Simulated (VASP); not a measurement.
# NbB₂: electron bands, by element

NbB₂ in the hexagonal space group P6/mmm, a = 3.110 Å and c = 3.270 Å. A PBEsol calculation by VASP (11 × 11 × 9 k-points). The size of the dots shows how much of each state lies on each element, as shares of the weight projected on atoms.

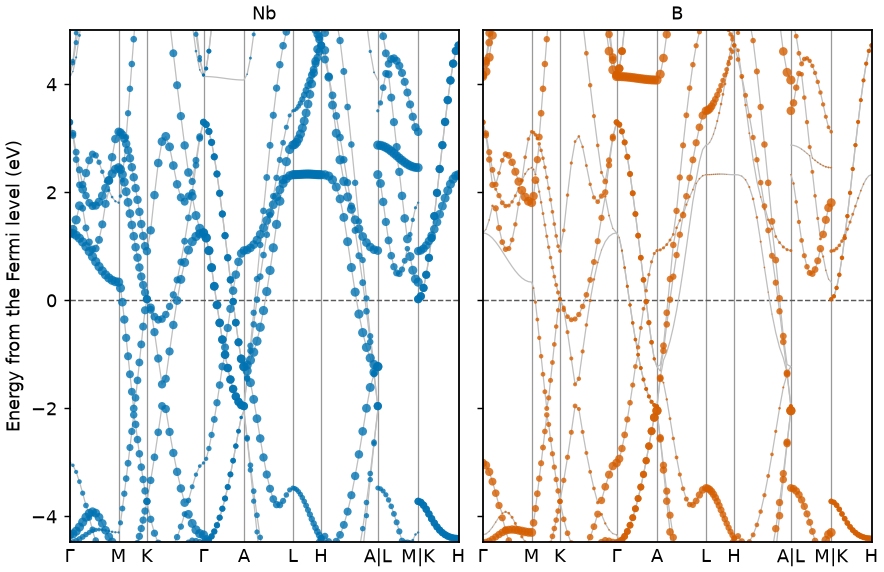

Within 0.3 eV of the Fermi level the states on these lines have 78 % of their weight on Nb and 22 % on B.

Cost of the run (VASP, SCF and bands, PBEsol, NbB2, 3 atoms, k-mesh 11×11×9, cutoff 420 eV): 10 s of wall time on 4 MPI ranks of Intel Xeon Platinum 8488C (Sapphire Rapids), shared host.
